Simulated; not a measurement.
Molecular dynamics of CH₄AlClS₂ (part 1 of 2)

The run: molecular dynamics of CH₄AlClS₂. Method and program: RKS revPBE-d3bjatm/6-31G*.

The geometry comes from this level: PBE0-D4/def2-TZVP.

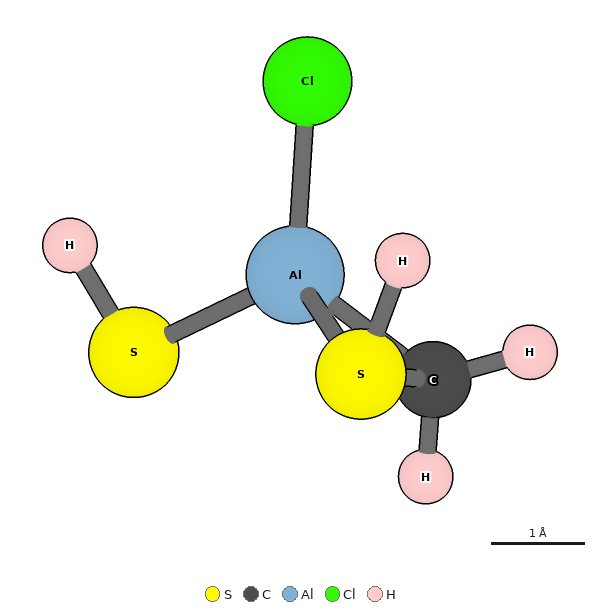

The structure as given in the input (ball-and-stick view, seen at a tilt). Sticks mark near contacts.

Input file:
```yaml
crystal:
  periodic: [false, false, false]
  atoms:
    - {symbol: S, position_ang: [1.495144, -0.303996, 1.100766]}
    - {symbol: C, position_ang: [0.726860, -1.064929, -0.411335]}
    - {symbol: Al, position_ang: [-0.571691, 0.349467, -0.221649]}
    - {symbol: S, position_ang: [-2.516027, -0.041752, 0.680014]}
    - {symbol: Cl, position_ang: [-0.162981, 2.248142, -1.036831]}
    - {symbol: H, position_ang: [2.103090, 0.719705, 0.476565]}
    - {symbol: H, position_ang: [1.459911, -1.162124, -1.207151]}
    - {symbol: H, position_ang: [0.396254, -2.052929, -0.089836]}
    - {symbol: H, position_ang: [-2.842060, 1.262214, 0.692458]}
basis:
  gaussian: {orbitals: "6-31G*"}
hamiltonian: {xc: {name: revPBE}, dispersion: d3bjatm}
md: {timestep: 0.5 fs, n_steps: 20, ensemble: nvt_nose_hoover, temperature: 700, initial_velocities: maxwell_boltzmann, seed: 503}
```

Hardware: 4 threads of Intel Xeon @ 2.90GHz, 15 GiB of memory available, shared host.

Launched with:
```bash
dft run in.yaml --threads 4 --pin off --events-out ev --progress --plain --max-ram 10444MiB
```

Output:
```
Functional definition: revPBE
  name "revPBE"
  cite "Zhang & Yang, Phys. Rev. Lett. 80, 890 (1998) doi:10.1103/PhysRevLett.80.890"
  cite "Perdew, Burke & Ernzerhof, Phys. Rev. Lett. 77, 3865 (1996) doi:10.1103/PhysRevLett.77.3865"
  parameter kappa = 1.245
  parameter beta = 0.06672455060314922
  exchange = pbe_x(kappa = kappa, mu = beta*pi^2/3)
  correlation = pbe_c(beta = beta)
1198 factors; their error is unknown
mean field evaluation 1: about -41879.5342 eV, gradient 5.0e1 eV
mean field evaluation 2: about -41868.7269 eV, gradient 7.4e1 eV
mean field evaluation 4: about -41885.7664 eV, gradient 4.1e0 eV
mean field evaluation 8: about -41885.8143 eV, gradient 2.1e-1 eV
mean field evaluation 16: about -41885.7576 eV, gradient 2.6e-4 eV
mean field -41885.75761409 eV, -1539.2732011314 hartree, gradient 3.0e-5 eV, S^2 0.000000; 0 other end points of the search recorded, 0 dependent functions left out
the calculation of the forces begins
reference -41885.75766430 eV, -1539.2732029767 hartree; 36, 36 occupied and 63, 63 virtual orbitals, 1198 factors
md step     0: t =     0.00 fs  T =   700.0 K  F+E_penalty+E_count = -41886.41305805 eV  E_kin = 0.633374 eV  conserved = -41885.77968405 eV  (28 SCF iters)
these checks for a lower state are left out or cut short: starts, cluster_reference, orbital_swaps, neighbouring_geometries, increment
1198 factors; their error is unknown
mean field -41885.73825072 eV, -1539.2724895409 hartree, gradient 7.4e-6 eV, S^2 0.000000; 0 other end points of the search recorded, 0 dependent functions left out
[... from here on the field's lines of each further geometry are left out, up to the last ...]
md step     1: t =     0.50 fs  T =   678.5 K  F+E_penalty+E_count = -41886.39333853 eV  E_kin = 0.613919 eV  conserved = -41885.77941945 eV  (29 SCF iters, 3 dispersion substeps)
md step     2: t =     1.00 fs  T =   640.1 K  F+E_penalty+E_count = -41886.35800657 eV  E_kin = 0.579141 eV  conserved = -41885.77886649 eV  (29 SCF iters, 3 dispersion substeps)
md step     3: t =     1.50 fs  T =   594.1 K  F+E_penalty+E_count = -41886.31574029 eV  E_kin = 0.537533 eV  conserved = -41885.77821193 eV  (29 SCF iters, 3 dispersion substeps)
md step     4: t =     2.00 fs  T =   551.5 K  F+E_penalty+E_count = -41886.27670528 eV  E_kin = 0.499017 eV  conserved = -41885.77770014 eV  (29 SCF iters, 3 dispersion substeps)
md step     5: t =     2.50 fs  T =   520.9 K  F+E_penalty+E_count = -41886.24884305 eV  E_kin = 0.471350 eV  conserved = -41885.77751682 eV  (29 SCF iters, 3 dispersion substeps)
md step     6: t =     3.00 fs  T =   505.5 K  F+E_penalty+E_count = -41886.23505418 eV  E_kin = 0.457400 eV  conserved = -41885.77769436 eV  (29 SCF iters, 3 dispersion substeps)
md step     7: t =     3.50 fs  T =   502.5 K  F+E_penalty+E_count = -41886.23268490 eV  E_kin = 0.454646 eV  conserved = -41885.77810228 eV  (29 SCF iters, 3 dispersion substeps)
md step     8: t =     4.00 fs  T =   505.1 K  F+E_penalty+E_count = -41886.23543798 eV  E_kin = 0.456994 eV  conserved = -41885.77853726 eV  (30 SCF iters, 3 dispersion substeps)
md step     9: t =     4.50 fs  T =   505.9 K  F+E_penalty+E_count = -41886.23643300 eV  E_kin = 0.457729 eV  conserved = -41885.77883316 eV  (30 SCF iters, 3 dispersion substeps)
md step    10: t =     5.00 fs  T =   499.6 K  F+E_penalty+E_count = -41886.23076562 eV  E_kin = 0.452011 eV  conserved = -41885.77892581 eV  (30 SCF iters, 3 dispersion substeps)
md step    11: t =     5.50 fs  T =   484.0 K  F+E_penalty+E_count = -41886.21658952 eV  E_kin = 0.437963 eV  conserved = -41885.77884548 eV  (30 SCF iters, 3 dispersion substeps)
md step    12: t =     6.00 fs  T =   460.2 K  F+E_penalty+E_count = -41886.19477393 eV  E_kin = 0.416376 eV  conserved = -41885.77866935 eV  (30 SCF iters, 3 dispersion substeps)
md step    13: t =     6.50 fs  T =   430.6 K  F+E_penalty+E_count = -41886.16780299 eV  E_kin = 0.389658 eV  conserved = -41885.77847254 eV  (30 SCF iters, 3 dispersion substeps)
md step    14: t =     7.00 fs  T =   398.7 K  F+E_penalty+E_count = -41886.13863723 eV  E_kin = 0.360723 eV  conserved = -41885.77830192 eV  (29 SCF iters, 3 dispersion substeps)
md step    15: t =     7.50 fs  T =   367.2 K  F+E_penalty+E_count = -41886.10997274 eV  E_kin = 0.332253 eV  conserved = -41885.77816991 eV  (29 SCF iters, 3 dispersion substeps)
md step    16: t =     8.00 fs  T =   338.7 K  F+E_penalty+E_count = -41886.08400869 eV  E_kin = 0.306460 eV  conserved = -41885.77806403 eV  (30 SCF iters, 3 dispersion substeps)
md step    17: t =     8.50 fs  T =   315.2 K  F+E_penalty+E_count = -41886.06257637 eV  E_kin = 0.285192 eV  conserved = -41885.77796796 eV  (30 SCF iters, 3 dispersion substeps)
md step    18: t =     9.00 fs  T =   298.5 K  F+E_penalty+E_count = -41886.04733451 eV  E_kin = 0.270108 eV  conserved = -41885.77788167 eV  (30 SCF iters, 3 dispersion substeps)
md step    19: t =     9.50 fs  T =   290.3 K  F+E_penalty+E_count = -41886.03973858 eV  E_kin = 0.262640 eV  conserved = -41885.77782926 eV  (28 SCF iters, 3 dispersion substeps)
the calculation of the forces begins
reference -41885.40005308 eV, -1539.2600610069 hartree; 36, 36 occupied and 63, 63 virtual orbitals, 1198 factors
1198 factors; their error is unknown
mean field evaluation 192: about -41885.4000 eV, gradient 3.3e-2 eV
mean field -41885.40000255 eV, -1539.2600591499 hartree, gradient 8.5e-6 eV, S^2 0.000000; 1 other end points of the search recorded, 0 dependent functions left out
the calculation of the forces begins
reference -41885.40005308 eV, -1539.2600610069 hartree; 36, 36 occupied and 63, 63 virtual orbitals, 1198 factors
md step    20: t =    10.00 fs  T =   291.4 K  F+E_penalty+E_count = -41886.04066837 eV  E_kin = 0.263632 eV  conserved = -41885.77785019 eV  (28 SCF iters, 3 dispersion substeps)
```

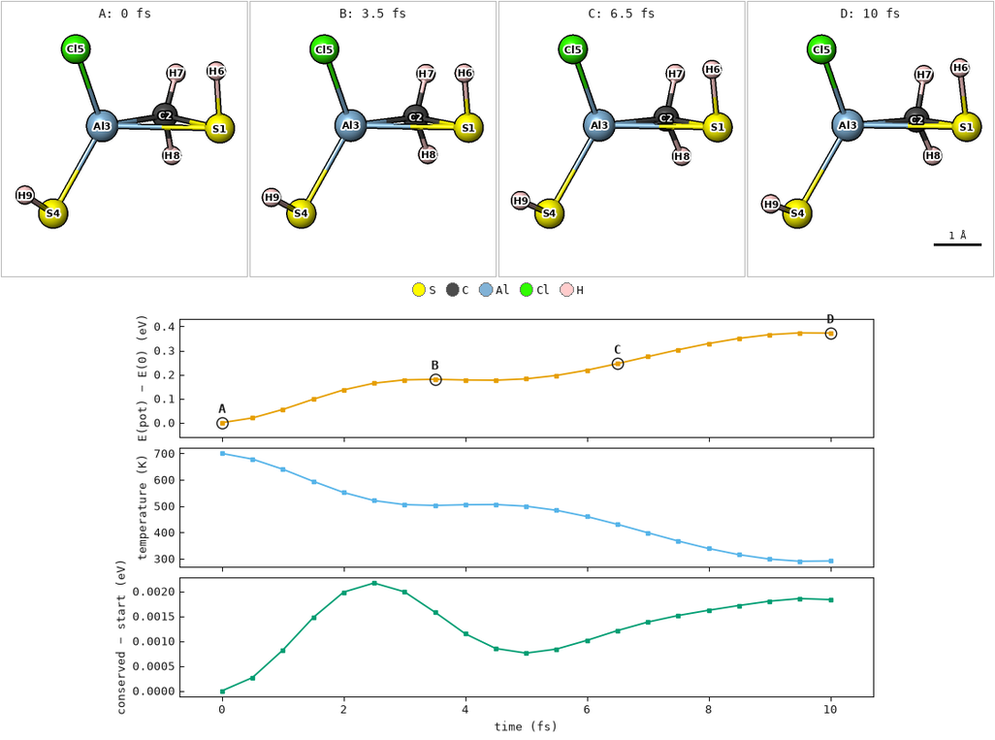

Frames of the molecular dynamics (ball-and-stick, seen at a tilt) above the curves, on which the letters mark them. The trajectory kept here has 21 frames over 10 fs. The temperature starts at 700 K, ranges from 290 to 700 K and averages 379 K over the second half. The potential energy ends 0.372 eV above its first value. The conserved quantity stays within 0.0022 eV. After an unweighted best fit of the last frame on the first, the root-mean-square displacement is 0.12 Å, and H8 has moved furthest (0.23 Å).

```
Total energy: -41886.04071890 eV, -1539.2836050413 hartree
Atom 0 at     1.528067    -0.319426     1.070342 Å, force     1.690512     2.518662     1.856176 eV/Å
Atom 1 at     0.778545    -1.133313    -0.295161 Å, force    -0.653142    -0.462067    -1.948195 eV/Å
Atom 2 at    -0.574509     0.332222    -0.255131 Å, force    -0.289397    -0.661000     0.331029 eV/Å
Atom 3 at    -2.553768    -0.016484     0.669582 Å, force     0.461263    -1.734691    -0.170675 eV/Å
Atom 4 at    -0.178017     2.276428    -1.023205 Å, force     0.153900     0.027144    -0.120368 eV/Å
Atom 5 at     2.090270     0.849575     0.453219 Å, force    -0.542028    -1.302576     0.452231 eV/Å
Atom 6 at     1.475357    -1.146765    -1.140575 Å, force     0.041421    -0.215082    -0.275520 eV/Å
Atom 7 at     0.655690    -2.176889     0.052928 Å, force    -0.529928     0.236732    -0.239713 eV/Å
Atom 8 at    -2.962528     1.209658     0.838652 Å, force    -0.332601     1.592877     0.115035 eV/Å
Dipole moment:     0.390140    -0.157624    -0.106618 e Å
```

Trajectory as extended XYZ (Å, eV, eV/Å), 21 frames, from step=0 to step=20:
```
9
Properties=species:S:1:pos:R:3:forces:R:3 step=0 time_fs=0.0 energy=-41886.41306 temperature=700.0
S     1.4951   -0.3040    1.1008    0.1652  -0.0568   0.7858
C     0.7269   -1.0649   -0.4113   -0.0931  -0.0987  -0.2677
Al   -0.5717    0.3495   -0.2216   -0.1424  -0.1724  -0.0553
S    -2.5160   -0.0418    0.6800   -0.2210  -0.4335   0.1407
Cl   -0.1630    2.2481   -1.0368    0.1012   0.4624  -0.1800
H     2.1031    0.7197    0.4766    0.2314   0.2980  -0.1963
H     1.4599   -1.1621   -1.2072    0.2463  -0.0607  -0.3287
H     0.3963   -2.0529   -0.0898   -0.1352  -0.3454   0.0648
H    -2.8421    1.2622    0.6925   -0.1523   0.4071   0.0366
9
Properties=species:S:1:pos:R:3:forces:R:3 step=1 time_fs=0.5 energy=-41886.39334 temperature=678.5
S     1.4966   -0.3048    1.0979   -0.0027  -0.3564   1.1511
C     0.7294   -1.0680   -0.4031   -0.0234   0.2139  -0.4468
Al   -0.5716    0.3489   -0.2234   -0.1721  -0.2041  -0.0345
S    -2.5176   -0.0409    0.6794   -0.3050  -0.0730   0.1409
Cl   -0.1638    2.2493   -1.0360    0.1103   0.4440  -0.1794
H     2.0920    0.7112    0.4869    0.4551   0.6698  -0.4372
H     1.4607   -1.1599   -1.1994    0.2729  -0.0540  -0.3850
H     0.4196   -2.0513   -0.0828   -0.2939  -0.6770   0.1662
H    -2.8538    1.2756    0.7011   -0.0414   0.0368   0.0248
9
Properties=species:S:1:pos:R:3:forces:R:3 step=2 time_fs=1.0 energy=-41886.35801 temperature=640.1
S     1.4980   -0.3057    1.0950   -0.1544  -0.6391   1.5038
C     0.7319   -1.0710   -0.3950    0.0434   0.4751  -0.6410
Al   -0.5715    0.3484   -0.2252   -0.2006  -0.2357  -0.0129
S    -2.5192   -0.0401    0.6788   -0.3857   0.2626   0.1452
Cl   -0.1647    2.2506   -1.0353    0.1190   0.4250  -0.1787
H     2.0820    0.7043    0.4963    0.6636   1.0262  -0.6632
H     1.4622   -1.1578   -1.1927    0.2733  -0.0459  -0.4128
H     0.4423   -2.0512   -0.0754   -0.4250  -0.9599   0.2510
H    -2.8657    1.2890    0.7097    0.0663  -0.3084   0.0086
9
Properties=species:S:1:pos:R:3:forces:R:3 step=3 time_fs=1.5 energy=-41886.31574 temperature=594.1
S     1.4994   -0.3066    1.0923   -0.2664  -0.8635   1.8189
C     0.7345   -1.0739   -0.3870    0.0979   0.6449  -0.8370
Al   -0.5714    0.3478   -0.2269   -0.2279  -0.2669   0.0093
S    -2.5208   -0.0393    0.6782   -0.4579   0.5561   0.1523
Cl   -0.1655    2.2518   -1.0345    0.1272   0.4054  -0.1779
H     2.0736    0.6999    0.5040    0.8332   1.3256  -0.8496
H     1.4643   -1.1559   -1.1869    0.2474  -0.0378  -0.4111
H     0.4639   -2.0535   -0.0674   -0.5189  -1.1526   0.3057
H    -2.8774    1.3017    0.7184    0.1655  -0.6112  -0.0105
9
Properties=species:S:1:pos:R:3:forces:R:3 step=4 time_fs=2.0 energy=-41886.27670 temperature=551.5
S     1.5008   -0.3075    1.0897   -0.3160  -0.9875   2.0723
C     0.7371   -1.0767   -0.3791    0.1333   0.6923  -1.0217
Al   -0.5714    0.3472   -0.2287   -0.2538  -0.2975   0.0321
S    -2.5225   -0.0384    0.6776   -0.5181   0.7980   0.1611
Cl   -0.1663    2.2531   -1.0337    0.1346   0.3855  -0.1769
H     2.0671    0.6987    0.5098    0.9411   1.5253  -0.9729
H     1.4670   -1.1540   -1.1820    0.1978  -0.0311  -0.3819
H     0.4843   -2.0585   -0.0587   -0.5713  -1.2232   0.3195
H    -2.8888    1.3130    0.7270    0.2525  -0.8618  -0.0315
9
Properties=species:S:1:pos:R:3:forces:R:3 step=5 time_fs=2.5 energy=-41886.24884 temperature=520.9
S     1.5022   -0.3085    1.0873   -0.2878  -0.9792   2.2470
C     0.7397   -1.0794   -0.3715    0.1478   0.6055  -1.1854
Al   -0.5713    0.3465   -0.2304   -0.2779  -0.3270   0.0553
S    -2.5242   -0.0375    0.6770   -0.5642   0.9841   0.1701
Cl   -0.1671    2.2545   -1.0330    0.1411   0.3654  -0.1760
H     2.0630    0.7011    0.5131    0.9714   1.5927  -1.0167
H     1.4702   -1.1522   -1.1781    0.1291  -0.0273  -0.3297
H     0.5033   -2.0664   -0.0492   -0.5848  -1.1582   0.2882
H    -2.8995    1.3222    0.7356    0.3253  -1.0560  -0.0528
```

The run behind this (9 atoms in its input) took 22 s of wall time on 4 threads of Intel Xeon Platinum 8375C. The machine was shared, so the time is rough. The program was a development build.
